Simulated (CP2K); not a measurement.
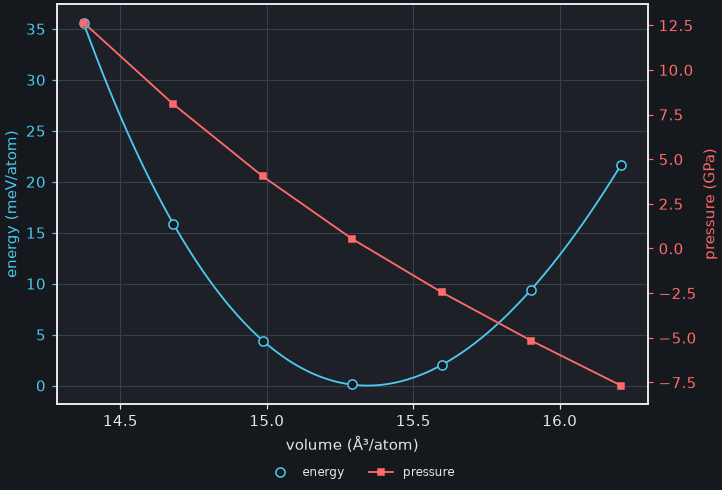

The picture above shows the energy and pressure against volume for Si₂Ru, space group Fm-3m (No. 225).

Cell as given: a = 4.018 Å, b = 4.018 Å, c = 4.018 Å, α = 60.00°, β = 60.00°, γ = 60.00°; 3 atoms.

Method: DFT in Gaussian orbitals with a plane-wave density, no spin polarisation; energies at scaled volumes of the given cell, shape and fractions fixed, counted from the fit's minimum, third-order Birch-Murnaghan fit (CP2K 2026.2). Level: PBE.

```json
{"setting": "k mesh", "value": "8×8×8"}
{"setting": "occupations", "value": "Fermi–Dirac"}
{"setting": "smearing width", "value": "0.05 eV"}
{"setting": "potentials", "value": "GTH PBE with UZH TZVP basis"}
{"setting": "density cutoff", "value": "6123 eV"}
{"setting": "program settings", "value": "ngrids 5, basis sets Ru TZVP-MOLOPT-PBE-GTH-q16, basis sets Si TZVP-MOLOPT-PBE-GTH-q4, cutoff ry 450 Ry, rel cutoff ry 60 Ry"}
```

**Give the fitted equation-of-state parameters.**

A third-order Birch–Murnaghan fit gives V0 = 15.34 Å³/atom, B0 = 161 GPa and B′ = 5.7.

**What does the pressure do across the range?**

It falls from 12.65 GPa at volume 14.37 Å³/atom to −7.68 GPa at 16.21 Å³/atom, and changes sign near 15.35 Å³/atom.

Time and hardware: the PBE equation of state behind this (3 atoms in its input) needed 13 min (wall time) on one thread of Arm Neoverse N1. The host was shared with other jobs, which can slow a run.
